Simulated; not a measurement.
# The cluster B4H2−: the relaxed shape and its frontier levels

What does the cluster B4H2− look like as a doublet, and where do its frontier electrons sit?

Computed with an electronic-structure code, Gaussian basis. Level: UKS PBE0-D4/def2-TZVPD.

Levels to be run: a search for the lowest solution at PBE0-D4/def2-SVP; a single point at PBE0-D4/def2-TZVPD.

1 further run of the same task is left out (it didn't finish).

## (1) The structure

The geometry is that of the doublet, from an earlier relaxation (PBE0-D4/def2-TZVPD). At that level it is the lowest of the isomers that a small search found.

6 atoms, charge -1, spin multiplicity 2.

Atoms are counted from 1 here; the program's logs count them from 0.

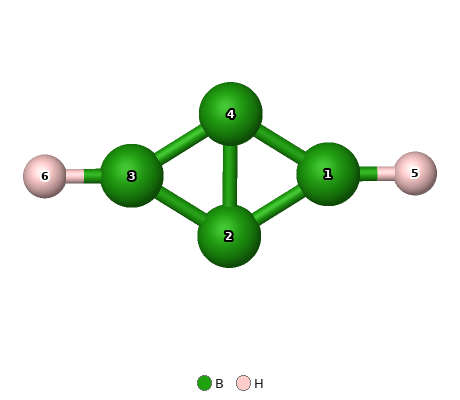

The geometry (boron green, hydrogen pink); atoms are numbered from 1 in the order of the file.

The ion is computed in the gas phase, without counter-ions or solvent.

Bonds by kind at the end (by distance):

| bond | count | shortest (Å) | longest (Å) |
| --- | --- | --- | --- |
| B–B | 5 | 1.601 | 1.707 |
| B–H | 2 | 1.195 | 1.195 |

## (2) Searching for the lowest solution, PBE0-D4/def2-SVP

start.molden holds the orbitals of an earlier run on this state, given as this run's starting guess.

in.yaml reads:

```yaml
crystal:
  periodic: [false, false, false]
  atoms:
    - {symbol: B, position_ang: [0.899468, 0.137023, 1.003007]}
    - {symbol: B, position_ang: [0.491862, -0.598232, -0.359068]}
    - {symbol: B, position_ang: [-0.899197, -0.137420, -1.003196]}
    - {symbol: B, position_ang: [-0.491715, 0.598079, 0.358957]}
    - {symbol: H, position_ang: [1.693103, 0.259337, 1.888548]}
    - {symbol: H, position_ang: [-1.693521, -0.258788, -1.888248]}
basis:
  gaussian: {orbitals: def2-SVP, initial_orbitals: start.molden}
total_charge: -1
magnetization: {spin_polarized: true, initial_magnetization: 1}
hamiltonian: {xc: pbe0, dispersion: d4}
output: {orbitals: {seedname: orbitals}}
```

Launch:

```
> dft run in.yaml --threads 4 --pin off --events-out ev --progress --plain --max-ram 3916MiB
```

The program printed:

```text
Functional definition: PBE0
  name "PBE0"
  cite "Adamo & Barone, J. Chem. Phys. 110, 6158 (1999) doi:10.1063/1.478522"
  cite "Perdew, Burke & Ernzerhof, Phys. Rev. Lett. 77, 3865 (1996) doi:10.1103/PhysRevLett.77.3865"
  parent pbe
  parameter a = 0.25
  parameter kappa = 0.804
  parameter beta = 0.06672455060314922
  exchange = (1 - a)*pbe_x(kappa = kappa, mu = beta*pi^2/3) + a*exact_x
  correlation = pbe_c(beta = beta)
732 factors; their error is unknown
mean field evaluation 1: about -2590.1297 eV, gradient 2.2e2 eV
mean field evaluation 2: about -2661.7793 eV, gradient 9.0e1 eV
mean field evaluation 4: about -2724.8749 eV, gradient 1.1e1 eV
mean field evaluation 8: about -2729.2746 eV, gradient 6.9e-2 eV
mean field evaluation 16: about -2729.2791 eV, gradient 6.3e-1 eV
mean field -2729.27471560 eV, -100.2989958294 hartree, gradient 1.5e-5 eV, S^2 0.771763; 1 other end points of the search recorded, 0 dependent functions left out
reference -2729.27474112 eV, -100.2989967673 hartree; 12, 11 occupied and 54, 55 virtual orbitals, 732 factors
Total energy: -2729.37340328 eV, -100.3026225350 hartree
```

It took 0.9 s on 4 threads of Arm Neoverse V2, shared host.

Report: HOMO -0.25 eV, LUMO 3.10 eV (over both spins); ⟨S²⟩ 0.772 (pure: 0.75).

## (3) Single point, PBE0-D4/def2-TZVPD

in.yaml: that of step 2 with these lines changed.

```diff
@@ -10,3 +10,3 @@
 basis:
-  gaussian: {orbitals: def2-SVP, initial_orbitals: start.molden}
+  gaussian: {orbitals: def2-TZVPD, initial_orbitals: start.molden}
 total_charge: -1
@@ -14,2 +14,3 @@
 hamiltonian: {xc: pbe0, dispersion: d4}
-output: {orbitals: {seedname: orbitals}}
+scf: {omitted_lower_state_checks: [starts]}
+output: {forces: true, orbitals: {seedname: orbitals}}
```

The command is unchanged.

The program printed, shortened:

```text
Functional definition: PBE0
  name "PBE0"
  cite "Adamo & Barone, J. Chem. Phys. 110, 6158 (1999) doi:10.1063/1.478522"
  cite "Perdew, Burke & Ernzerhof, Phys. Rev. Lett. 77, 3865 (1996) doi:10.1103/PhysRevLett.77.3865"
  parent pbe
[...]
762 factors; their error is unknown
[...]
mean field -2732.24915078 eV, -100.4083043061 hartree, gradient 2.2e-5 eV, S^2 0.770768; 0 other end points of the search recorded, 0 dependent functions left out
[...]
reference -2732.24919104 eV, -100.4083057856 hartree; 12, 11 occupied and 154, 155 virtual orbitals, 762 factors
Total energy: -2732.34785320 eV, -100.4119315534 hartree
Atom 0 at     0.899468     0.137023     1.003007 Å, force    -0.004091     0.003315    -0.003700 eV/Å
Atom 1 at     0.491862    -0.598232    -0.359068 Å, force    -0.003638     0.003795     0.002130 eV/Å
Atom 2 at    -0.899197    -0.137420    -1.003196 Å, force     0.001847     0.000115     0.005278 eV/Å
Atom 3 at    -0.491715     0.598079     0.358957 Å, force     0.004702    -0.005529    -0.002854 eV/Å
Atom 4 at     1.693103     0.259337     1.888548 Å, force    -0.001098    -0.002077    -0.001524 eV/Å
Atom 5 at    -1.693521    -0.258788    -1.888248 Å, force     0.002278     0.000382     0.000670 eV/Å
Dipole moment:    -0.000053     0.000055     0.000039 e Å
Checks for a lower state left out: starts
```

It took 2.1 s on 4 threads of Arm Neoverse V2, shared host.

Report: HOMO -0.48 eV, LUMO 2.63 eV (over both spins); ⟨S²⟩ 0.771 (pure: 0.75).

Mulliken charges, from this run's orbitals:

```
atom  value (e)
  B1       0.37
  B2      -0.85
  B3       0.37
  B4      -0.85
  H5      -0.02
  H6      -0.02
```

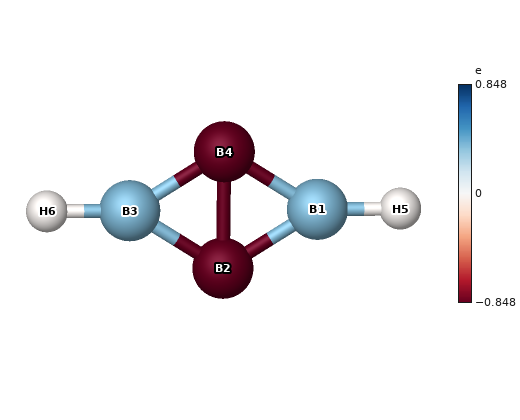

Mulliken charges, from this run's orbitals, as colours on the atoms.

Mulliken spin populations:

```csv
atom,value (e)
B1,-0.23
B2,0.71
B3,-0.23
B4,0.71
H5,0.02
H6,0.02
```

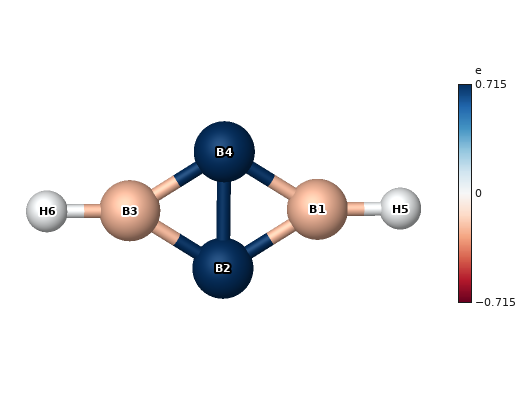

Mulliken spin populations, as colours on the atoms.

Largest Mayer bond orders: B2–B4 1.50; B1–H5 0.90; B3–H6 0.90; B1–B2 0.88; B1–B4 0.88; B2–B3 0.88; B3–B4 0.88; B1–B3 0.35.

## (4) What came out

| quantity | value |
| --- | --- |
| point group | D2h |
| commonest bond, hydrogen aside | B–B, 5 of mean length 1.622 Å |
| HOMO, LUMO at PBE0-D4/def2-TZVPD (over both spins) | -0.48, 2.63 eV |
| ⟨S²⟩ | 0.771 |

**Reading.** No usable vibrations, so a minimum isn't proven. Whether this spin is the lowest isn't tested here.
